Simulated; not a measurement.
# BH3 (singlet): one geometry, many settings at scale of all distances = 2.034

Aim: run BH3 (singlet) at one geometry under a spread of methods and options, and see what each costs and gives.

Computed with an electronic-structure code, Gaussian basis. Level: the settings change from run to run.

14 further runs of the same task are left out: 4 for a known fault of the program, 8 that didn't finish, 2 set aside as unsound or not needed.

**1. What is computed**

The geometry derives from a PBE0/def2-TZVP stationary point (not a proven minimum). All distances are scaled together.

4 atoms, charge 0, spin multiplicity 1.

Atoms are counted from 1 here; the program's logs count them from 0.

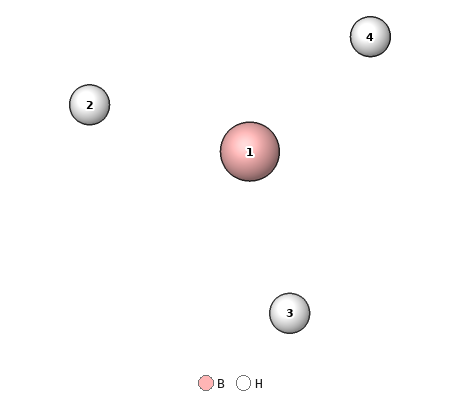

The geometry (boron pink, hydrogen white); atoms are numbered from 1 in the order of the file.

**2. CCSD on UHF/cc-pVDZ**

The input, in.yaml:

```yaml
crystal:
  periodic: [false, false, false]
  atoms:
    - {symbol: B, position_ang: [0.000000, 0.000000, 0.000000]}
    - {symbol: H, position_ang: [2.427328, 0.029606, -0.000525]}
    - {symbol: H, position_ang: [-1.239305, 2.087316, -0.005770]}
    - {symbol: H, position_ang: [-1.188024, -2.116922, 0.006295]}
basis:
  gaussian: {orbitals: cc-pVDZ}
magnetization: {spin_polarized: true, initial_magnetization: 0}
correlation: {method: ccsd, electrons: outside_noble_gas}
```

Started as:

```
dft run in.yaml --threads 1 --pin off --events-out ev --progress --plain --max-ram 2393MiB
```

The program printed:

```text
Functional definition: HF
  name "HF"
  cite "Fock, Z. Phys. 61, 126 (1930) doi:10.1007/BF01340294"
  parent pbe
  exchange = exact_x
  correlation = 0
259 factors; integrals over basis functions are off by at most 2.2e-3 eV
mean field evaluation 1: about -703.6614 eV, gradient 6.9e0 eV
mean field evaluation 2: about -703.6618 eV, gradient 6.9e0 eV
mean field evaluation 4: about -704.6034 eV, gradient 1.1e0 eV
mean field evaluation 8: about -704.6511 eV, gradient 1.4e-3 eV
mean field evaluation 16: about -704.7355 eV, gradient 8.5e-1 eV
mean field evaluation 32: about -708.5652 eV, gradient 3.8e-4 eV
mean field evaluation 64: about -708.5652 eV, gradient 8.6e-5 eV
mean field evaluation 96: about -706.5076 eV, gradient 1.7e0 eV
mean field evaluation 128: about -708.5652 eV, gradient 9.5e-7 eV
mean field evaluation 160: about -708.1544 eV, gradient 1.5e-2 eV
mean field evaluation 192: about -707.9709 eV, gradient 3.9e0 eV
mean field evaluation 224: about -708.5652 eV, gradient 2.6e-4 eV
mean field evaluation 256: about -707.5518 eV, gradient 9.8e-5 eV
mean field evaluation 288: about -708.0642 eV, gradient 9.3e-1 eV
mean field evaluation 320: about -707.6989 eV, gradient 9.3e-2 eV
mean field evaluation 352: about -707.9641 eV, gradient 2.7e0 eV
mean field evaluation 384: about -702.5974 eV, gradient 6.5e-2 eV
mean field evaluation 416: about -702.2290 eV, gradient 1.5e-3 eV
mean field evaluation 448: about -707.6991 eV, gradient 4.4e-4 eV
mean field evaluation 480: about -707.3847 eV, gradient 1.1e0 eV
mean field evaluation 512: about -708.4495 eV, gradient 1.7e0 eV
mean field evaluation 544: about -708.1540 eV, gradient 5.8e-2 eV
mean field evaluation 576: about -706.1737 eV, gradient 5.2e0 eV
mean field evaluation 608: about -708.5652 eV, gradient 1.6e-3 eV
mean field evaluation 640: about -708.1543 eV, gradient 6.3e-2 eV
mean field evaluation 672: about -708.1267 eV, gradient 6.4e-1 eV
mean field evaluation 704: about -708.5652 eV, gradient 3.5e-3 eV
mean field evaluation 736: about -706.7694 eV, gradient 5.8e0 eV
mean field evaluation 768: about -708.5003 eV, gradient 4.1e-1 eV
mean field evaluation 800: about -702.0703 eV, gradient 5.5e0 eV
mean field evaluation 832: about -706.1168 eV, gradient 5.8e0 eV
mean field evaluation 864: about -708.1544 eV, gradient 4.2e-3 eV
mean field evaluation 896: about -708.1159 eV, gradient 9.3e-1 eV
mean field evaluation 928: about -701.5407 eV, gradient 6.6e0 eV
mean field evaluation 960: about -708.5652 eV, gradient 1.5e-3 eV
mean field evaluation 992: about -708.4219 eV, gradient 6.3e-1 eV
mean field evaluation 1024: about -708.5633 eV, gradient 1.0e-1 eV
mean field evaluation 1056: about -708.1544 eV, gradient 1.6e-4 eV
mean field evaluation 1088: about -701.1606 eV, gradient 5.5e0 eV
mean field evaluation 1120: about -708.5183 eV, gradient 4.1e-1 eV
mean field evaluation 1152: about -708.5652 eV, gradient 2.2e-4 eV
mean field evaluation 1184: about -706.7258 eV, gradient 1.5e0 eV
mean field evaluation 1216: about -706.2858 eV, gradient 2.7e0 eV
mean field evaluation 1248: about -706.5588 eV, gradient 1.0e-2 eV
mean field -708.56522348 eV, -26.0392916800 hartree, gradient 1.3e-6 eV, S^2 1.821185; 28 other end points of the search recorded, 0 dependent functions left out
determinant -708.56522348 eV, -26.0392916800 hartree, with singles and doubles -710.60526156 eV, -26.1142616968 hartree
determinant -708.15444682 eV, -26.0241959162 hartree, with singles and doubles -709.80810616 eV, -26.0849667762 hartree
determinant -707.69912694 eV, -26.0074632194 hartree, with singles and doubles -709.59205643 eV, -26.0770270950 hartree
determinant -706.83369936 eV, -25.9756593425 hartree, with singles and doubles -707.06086087 eV, -25.9840073739 hartree
determinant -706.55928565 eV, -25.9655748244 hartree, with singles and doubles -706.95959279 eV, -25.9802858405 hartree
determinant -706.55913236 eV, -25.9655691914 hartree, with singles and doubles -706.95967924 eV, -25.9802890177 hartree
determinant -706.17397628 eV, -25.9514149664 hartree, with singles and doubles -709.87178268 eV, -26.0873068453 hartree
determinant -707.55183264 eV, -26.0020502537 hartree, with singles and doubles -710.71080043 eV, -26.1181401787 hartree
determinant -704.65112103 eV, -25.8954510682 hartree, with singles and doubles -710.52637755 eV, -26.1113627630 hartree
1 core orbitals not correlated: weight in the atoms' cores, before any rotation towards them, 1.000 or more for the frozen orbitals, at most 0.000 for the correlated occupied ones
reference -708.56522348 eV, -26.0392916800 hartree; 3, 3 occupied and 25, 25 virtual orbitals, 259 factors
second order -1.10806872 eV of doubles, -0.00000000 eV of singles
cycle   1  -2.06495890 eV  change   -1.2e-1 eV  update   2.5e-2
cycle   2  -2.09096330 eV  change   -2.6e-2 eV  update   1.6e-2
cycle   3  -2.11954701 eV  change   -2.9e-2 eV  update   1.2e-2
cycle   4  -2.15846421 eV  change   -3.9e-2 eV  update   9.2e-3
cycle   5  -2.20139660 eV  change   -4.3e-2 eV  update   6.4e-3
cycle   6  -2.22026631 eV  change   -1.9e-2 eV  update   3.2e-3
cycle   7  -2.22617994 eV  change   -5.9e-3 eV  update   1.7e-3
cycle   8  -2.22863907 eV  change   -2.5e-3 eV  update   1.3e-3
cycle   9  -2.23028031 eV  change   -1.6e-3 eV  update   1.1e-3
cycle  10  -2.23075177 eV  change   -4.7e-4 eV  update   8.2e-4
cycle  11  -2.23052789 eV  change    2.2e-4 eV  update   5.5e-4
cycle  12  -2.22988288 eV  change    6.5e-4 eV  update   3.9e-4
cycle  13  -2.22980277 eV  change    8.0e-5 eV  update   2.8e-4
cycle  14  -2.22985596 eV  change   -5.3e-5 eV  update   2.1e-4
cycle  15  -2.23009101 eV  change   -2.4e-4 eV  update   1.6e-4
cycle  16  -2.23020057 eV  change   -1.1e-4 eV  update   1.0e-4
cycle  17  -2.23022850 eV  change   -2.8e-5 eV  update   5.5e-5
cycle  18  -2.23025716 eV  change   -2.9e-5 eV  update   3.1e-5
cycle  19  -2.23032592 eV  change   -6.9e-5 eV  update   2.2e-5
cycle  20  -2.23040424 eV  change   -7.8e-5 eV  update   1.4e-5
cycle  21  -2.23044492 eV  change   -4.1e-5 eV  update   8.2e-6
cycle  22  -2.23046835 eV  change   -2.3e-5 eV  update   5.5e-6
cycle  23  -2.23047547 eV  change   -7.1e-6 eV  update   4.0e-6
cycle  24  -2.23047736 eV  change   -1.9e-6 eV  update   3.3e-6
WARN: the results are in doubt because among natural orbitals full CI differs from the method by -0.304 eV
Total energy: -710.79570084 eV, -26.1212602112 hartree
In doubt: among natural orbitals full CI differs from the method by -0.304 eV
```

It took 1.4 s on 1 thread of Arm Neoverse V2, shared host.

From the report: ⟨S²⟩ of the determinant 1.821 (pure singlet: 0.00); correlation -2.2305 eV; T1 0.099; largest double amplitude 0.19. The determinant is far from a pure spin state, so its energy mixes those of several spin states (harmless only where they are near-degenerate, as at dissociation). The program marks this result as in doubt; its last lines say why.

**3. BCCD(T) on RHF/STO-3G**

Changes to in.yaml since step 2:

```diff
@@ -8,4 +8,6 @@
 basis:
-  gaussian: {orbitals: cc-pVDZ}
-magnetization: {spin_polarized: true, initial_magnetization: 0}
-correlation: {method: ccsd, electrons: outside_noble_gas}
+  gaussian: {orbitals: STO-3G}
+magnetization: {spin_polarized: false}
+correlation: {method: bccd_t, electrons: outside_noble_gas, diis_vectors: 2}
+scf: {omitted_lower_state_checks: [cluster_reference]}
+output: {forces: true}
```

Same command.

The program printed:

```text
Functional definition: HF
  name "HF"
  cite "Fock, Z. Phys. 61, 126 (1930) doi:10.1007/BF01340294"
  parent pbe
  exchange = exact_x
  correlation = 0
these checks for a lower state are left out or cut short: cluster_reference
97 factors; integrals over basis functions are off by at most 1.3e-6 eV
mean field evaluation 1: about -685.1450 eV, gradient 1.4e1 eV
mean field evaluation 2: about -685.1556 eV, gradient 1.4e1 eV
mean field evaluation 4: about -687.7488 eV, gradient 1.8e0 eV
mean field evaluation 8: about -687.8033 eV, gradient 2.5e-1 eV
mean field evaluation 16: about -684.3985 eV, gradient 1.6e1 eV
mean field evaluation 32: about -676.5931 eV, gradient 7.8e-7 eV
mean field evaluation 64: about -676.2208 eV, gradient 5.7e0 eV
mean field -687.80384294 eV, -25.2763250179 hartree, gradient 1.2e-6 eV, S^2 0.000000; 5 other end points of the search recorded, 0 dependent functions left out; unrestricted orbitals would lower it
1 core orbitals not correlated: weight in the atoms' cores, before any rotation towards them, 1.000 or more for the frozen orbitals, at most 0.000 for the correlated occupied ones
reference -687.80384294 eV, -25.2763250179 hartree; 3, 3 occupied and 4, 4 virtual orbitals, 97 factors
second order -5.39314067 eV of doubles, -0.00000000 eV of singles
cycle   1  -5.49351158 eV  change    -2.1e0 eV  update   2.3e-1
cycle   2  -6.67244484 eV  change    -1.2e0 eV  update   1.4e-1
cycle   3  -7.31887887 eV  change   -6.5e-1 eV  update   8.1e-2
cycle   4  -8.10914507 eV  change   -7.9e-1 eV  update   4.8e-2
cycle   5  -8.11368110 eV  change   -4.5e-3 eV  update   1.1e-2
cycle   6  -8.17625378 eV  change   -6.3e-2 eV  update   4.5e-3
cycle   7  -8.17948026 eV  change   -3.2e-3 eV  update   1.5e-3
cycle   8  -8.17922148 eV  change    2.6e-4 eV  update   1.1e-3
cycle   9  -8.17973045 eV  change   -5.1e-4 eV  update   5.4e-4
cycle  10  -8.18041672 eV  change   -6.9e-4 eV  update   3.2e-4
cycle  11  -8.18088749 eV  change   -4.7e-4 eV  update   1.3e-4
cycle  12  -8.18092935 eV  change   -4.2e-5 eV  update   5.0e-5
cycle  13  -8.18095716 eV  change   -2.8e-5 eV  update   3.2e-5
cycle  14  -8.18094036 eV  change    1.7e-5 eV  update   1.5e-5
cycle  15  -8.18092863 eV  change    1.2e-5 eV  update   9.1e-6
cycle  16  -8.18090297 eV  change    2.6e-5 eV  update   7.1e-6
cycle  17  -8.18088003 eV  change    2.3e-5 eV  update   4.7e-6
cycle  18  -8.18087631 eV  change    3.7e-6 eV  update   2.3e-6
cycle  19  -8.18087629 eV  change    2.1e-8 eV  update   1.3e-6
perturbative correction -1.06126856 eV, -0.0390009002 hartree
WARN: the results are in doubt because among natural orbitals full CI differs from the method by -0.353 eV
the calculation of the forces begins
Total energy: -697.04598779 eV, -25.6159675765 hartree
Atom 0 at     0.000000     0.000000     0.000000 Å, force     0.000033     0.000002    -0.000000 eV/Å
Atom 1 at     2.427328     0.029606    -0.000525 Å, force    -1.177302    -0.014359     0.000255 eV/Å
Atom 2 at    -1.239305     2.087316    -0.005770 Å, force     0.601070    -1.012363     0.002798 eV/Å
Atom 3 at    -1.188024    -2.116922     0.006295 Å, force     0.576198     1.026721    -0.003053 eV/Å
Dipole moment:    -0.000003    -0.000000     0.000000 e Å
In doubt: among natural orbitals full CI differs from the method by -0.353 eV
Checks for a lower state left out: cluster_reference
```

Run time: 0.24 s. Hardware: 1 thread of Arm Neoverse V2, shared host.

From the report: correlation -9.2421 eV; largest double amplitude 0.40. Mind the lines of doubt at the end of the log.

**4. FCI states/STO-3G**

Changes to in.yaml since step 3:

```diff
@@ -9,5 +9,2 @@
   gaussian: {orbitals: STO-3G}
-magnetization: {spin_polarized: false}
-correlation: {method: bccd_t, electrons: outside_noble_gas, diis_vectors: 2}
-scf: {omitted_lower_state_checks: [cluster_reference]}
-output: {forces: true}
+correlation: {active_space: {window: {electrons: 6, orbitals: 7}, states: [{multiplicity: 1, weights: [1, 1]}], fixed_orbitals: true}}
```

Launched as before.

The program printed:

```text
Functional definition: HF
  name "HF"
  cite "Fock, Z. Phys. 61, 126 (1930) doi:10.1007/BF01340294"
  parent pbe
  exchange = exact_x
  correlation = 0
108 factors; integrals over basis functions are off by at most 2.1e-8 eV
mean field evaluation 1: about -685.1450 eV, gradient 1.4e1 eV
mean field evaluation 2: about -685.1556 eV, gradient 1.4e1 eV
mean field evaluation 4: about -687.7488 eV, gradient 1.8e0 eV
mean field evaluation 8: about -687.8033 eV, gradient 2.5e-1 eV
mean field evaluation 16: about -684.3985 eV, gradient 1.6e1 eV
mean field evaluation 32: about -676.5931 eV, gradient 7.8e-7 eV
mean field evaluation 64: about -676.2208 eV, gradient 5.7e0 eV
mean field -687.80384411 eV, -25.2763250608 hartree, gradient 1.2e-6 eV, S^2 0.000000; 5 other end points of the search recorded, 0 dependent functions left out
reference -687.80384411 eV, -25.2763250608 hartree; 4, 4 occupied and 4, 4 virtual orbitals, 108 factors
state -697.39930080 eV, -25.6289515901 hartree
state -696.45471982 eV, -25.5942388796 hartree
Total energy: -696.92701031 eV, -25.6115952348 hartree
```

Run time: 0.09 s. Hardware: 1 thread of Arm Neoverse V2, shared host.

**5. CCSDT on UHF/6-31G**

Changes to in.yaml since step 4:

```diff
@@ -8,3 +8,4 @@
 basis:
-  gaussian: {orbitals: STO-3G}
-correlation: {active_space: {window: {electrons: 6, orbitals: 7}, states: [{multiplicity: 1, weights: [1, 1]}], fixed_orbitals: true}}
+  gaussian: {orbitals: 6-31G}
+magnetization: {spin_polarized: true, initial_magnetization: 0}
+correlation: {method: ccsdt, electrons: valence}
```

The command is unchanged.

The program printed:

```text
Functional definition: HF
  name "HF"
  cite "Fock, Z. Phys. 61, 126 (1930) doi:10.1007/BF01340294"
  parent pbe
  exchange = exact_x
  correlation = 0
339 factors; integrals over basis functions are off by at most 4.3e-8 eV
mean field evaluation 1: about -703.0796 eV, gradient 7.0e0 eV
mean field evaluation 2: about -703.0795 eV, gradient 7.0e0 eV
mean field evaluation 4: about -704.1743 eV, gradient 1.1e0 eV
mean field evaluation 8: about -704.2283 eV, gradient 4.3e-4 eV
mean field evaluation 16: about -704.3198 eV, gradient 8.9e-1 eV
mean field evaluation 32: about -708.2447 eV, gradient 2.7e-4 eV
mean field evaluation 64: about -708.2447 eV, gradient 3.2e-3 eV
mean field evaluation 96: about -707.7984 eV, gradient 1.2e-6 eV
mean field evaluation 128: about -704.4823 eV, gradient 6.6e0 eV
mean field evaluation 160: about -706.2815 eV, gradient 5.9e0 eV
mean field evaluation 192: about -708.2447 eV, gradient 2.6e-4 eV
mean field evaluation 224: about -707.7997 eV, gradient 1.2e-1 eV
mean field evaluation 256: about -707.3768 eV, gradient 3.5e-3 eV
mean field evaluation 288: about -704.0361 eV, gradient 4.1e0 eV
mean field evaluation 320: about -707.7317 eV, gradient 1.1e0 eV
mean field evaluation 352: about -706.3161 eV, gradient 2.2e-1 eV
mean field evaluation 384: about -707.3768 eV, gradient 8.6e-4 eV
mean field evaluation 416: about -702.2064 eV, gradient 1.6e-3 eV
mean field evaluation 448: about -707.0674 eV, gradient 1.3e0 eV
mean field evaluation 480: about -707.1933 eV, gradient 9.6e-4 eV
mean field evaluation 512: about -708.2460 eV, gradient 1.0e-1 eV
mean field evaluation 544: about -707.7984 eV, gradient 2.3e-3 eV
mean field evaluation 576: about -703.0892 eV, gradient 5.6e0 eV
mean field -708.24474733 eV, -26.0275143990 hartree, gradient 2.1e-6 eV, S^2 1.809917; 26 other end points of the search recorded, 0 dependent functions left out
determinant -708.24474733 eV, -26.0275143990 hartree, with singles and doubles -709.82602054 eV, -26.0856251175 hartree
determinant -707.79841925 eV, -26.0111121445 hartree, with singles and doubles -708.93182221 eV, -26.0527639350 hartree
determinant -707.37678641 eV, -25.9956174232 hartree, with singles and doubles -708.74297413 eV, -26.0458238959 hartree
determinant -707.19327521 eV, -25.9888735110 hartree, with singles and doubles -709.90544433 eV, -26.0885438880 hartree
determinant -706.61104511 eV, -25.9674769498 hartree, with singles and doubles -706.59998716 eV, -25.9670705775 hartree
determinant -706.31902119 eV, -25.9567452683 hartree, with singles and doubles -706.39475302 eV, -25.9595283621 hartree
determinant -706.31889263 eV, -25.9567405441 hartree, with singles and doubles -706.39805622 eV, -25.9596497523 hartree
determinant -705.85689207 eV, -25.9397623366 hartree, with singles and doubles -708.65381533 eV, -26.0425473705 hartree
determinant -708.24474733 eV, -26.0275143990 hartree, with singles and doubles -710.03088084 eV, -26.0931535948 hartree
determinant -707.19327521 eV, -25.9888735110 hartree, with singles and doubles -709.93630696 eV, -26.0896780688 hartree
determinant -707.19327476 eV, -25.9888734947 hartree, with singles and doubles -709.90544232 eV, -26.0885438142 hartree
determinant -704.22834069 eV, -25.8799141772 hartree, with singles and doubles -709.72702205 eV, -26.0819869901 hartree
1 core orbitals not correlated: weight in the atoms' cores, before any rotation towards them, 1.000 or more for the frozen orbitals, at most 0.000 for the correlated occupied ones
reference -708.24474733 eV, -26.0275143990 hartree; 3, 3 occupied and 11, 11 virtual orbitals, 339 factors
second order -0.68285356 eV of doubles, -0.00000000 eV of singles
cycle   1  -0.97245499 eV  change   -2.9e-1 eV  update   7.2e-2
cycle   2  -1.31537963 eV  change   -3.4e-1 eV  update   5.1e-2
cycle   3  -1.42259884 eV  change   -1.1e-1 eV  update   3.3e-2
cycle   4  -1.52137343 eV  change   -9.9e-2 eV  update   2.7e-2
cycle   5  -1.60565632 eV  change   -8.4e-2 eV  update   2.5e-2
cycle   6  -1.81368514 eV  change   -2.1e-1 eV  update   2.2e-2
cycle   7  -1.84489082 eV  change   -3.1e-2 eV  update   1.7e-2
cycle   8  -1.89438264 eV  change   -4.9e-2 eV  update   1.4e-2
cycle   9  -1.93135094 eV  change   -3.7e-2 eV  update   1.1e-2
cycle  10  -1.95230209 eV  change   -2.1e-2 eV  update   9.7e-3
cycle  11  -1.97957748 eV  change   -2.7e-2 eV  update   8.9e-3
cycle  12  -2.00919543 eV  change   -3.0e-2 eV  update   7.8e-3
cycle  13  -2.04916156 eV  change   -4.0e-2 eV  update   5.9e-3
cycle  14  -2.04894452 eV  change    2.2e-4 eV  update   4.8e-3
cycle  15  -2.06342476 eV  change   -1.4e-2 eV  update   3.7e-3
cycle  16  -2.06943969 eV  change   -6.0e-3 eV  update   3.1e-3
cycle  17  -2.07225641 eV  change   -2.8e-3 eV  update   2.5e-3
cycle  18  -2.07759838 eV  change   -5.3e-3 eV  update   2.0e-3
cycle  19  -2.08224458 eV  change   -4.6e-3 eV  update   1.6e-3
cycle  20  -2.08902483 eV  change   -6.8e-3 eV  update   1.2e-3
cycle  21  -2.09217467 eV  change   -3.1e-3 eV  update   9.2e-4
cycle  22  -2.09489043 eV  change   -2.7e-3 eV  update   6.8e-4
cycle  23  -2.09407663 eV  change    8.1e-4 eV  update   5.2e-4
cycle  24  -2.09304914 eV  change    1.0e-3 eV  update   3.5e-4
cycle  25  -2.09246795 eV  change    5.8e-4 eV  update   2.3e-4
cycle  26  -2.09208701 eV  change    3.8e-4 eV  update   1.7e-4
cycle  27  -2.09191394 eV  change    1.7e-4 eV  update   1.2e-4
cycle  28  -2.09185197 eV  change    6.2e-5 eV  update   8.6e-5
cycle  29  -2.09190353 eV  change   -5.2e-5 eV  update   6.0e-5
cycle  30  -2.09190799 eV  change   -4.5e-6 eV  update   4.1e-5
cycle  31  -2.09189218 eV  change    1.6e-5 eV  update   2.5e-5
cycle  32  -2.09187362 eV  change    1.9e-5 eV  update   1.8e-5
cycle  33  -2.09186891 eV  change    4.7e-6 eV  update   1.3e-5
cycle  34  -2.09187192 eV  change   -3.0e-6 eV  update   8.8e-6
cycle  35  -2.09187566 eV  change   -3.7e-6 eV  update   5.3e-6
cycle  36  -2.09187544 eV  change    2.2e-7 eV  update   2.6e-6
cycle  37  -2.09187546 eV  change   -1.6e-8 eV  update   1.6e-6
cycle  38  -2.09187588 eV  change   -4.3e-7 eV  update   9.5e-7
cycle  39  -2.09187642 eV  change   -5.3e-7 eV  update   7.1e-7
cycle  40  -2.09187697 eV  change   -5.5e-7 eV  update   5.4e-7
cycle  41  -2.09187770 eV  change   -7.4e-7 eV  update   4.5e-7
cycle  42  -2.09187811 eV  change   -4.1e-7 eV  update   3.8e-7
cycle  43  -2.09187826 eV  change   -1.5e-7 eV  update   3.0e-7
cycle  44  -2.09187836 eV  change   -1.1e-7 eV  update   2.4e-7
cycle  45  -2.09187835 eV  change    1.9e-8 eV  update   2.1e-7
cycle  46  -2.09187838 eV  change   -3.2e-8 eV  update   1.9e-7
cycle   1  -2.09187836 eV  update   1.8e-7
cycle   2  -2.09187829 eV  change    6.5e-8 eV  update   1.5e-7
cycle   3  -2.09187816 eV  change    1.4e-7 eV  update   1.3e-7
cycle   4  -2.09187805 eV  change    1.1e-7 eV  update   1.0e-7
cycle   5  -2.09187804 eV  change    3.6e-9 eV  update   8.1e-8
cycle   6  -2.09187810 eV  change   -5.4e-8 eV  update   6.7e-8
cycle   7  -2.09187819 eV  change   -9.2e-8 eV  update   5.9e-8
cycle   8  -2.09187833 eV  change   -1.4e-7 eV  update   5.5e-8
cycle   9  -2.09187852 eV  change   -1.9e-7 eV  update   4.8e-8
cycle  10  -2.09187872 eV  change   -2.1e-7 eV  update   3.8e-8
cycle  11  -2.09187882 eV  change   -1.0e-7 eV  update   2.8e-8
WARN: the results are in doubt because among natural orbitals full CI differs from the method by -0.087 eV
Total energy: -710.33662616 eV, -26.1043895278 hartree
In doubt: among natural orbitals full CI differs from the method by -0.087 eV
```

Wall time 1.6 s (1 thread of Arm Neoverse V2, shared host).

From the report: ⟨S²⟩ of the determinant 1.810 (pure singlet: 0.00); correlation -2.0919 eV; T1 0.167; largest double amplitude 0.38. The determinant is far from a pure spin state, so its energy mixes those of several spin states (harmless only where they are near-degenerate, as at dissociation). Mind the lines of doubt at the end of the log.

(Part 1 of 2 ends here.)
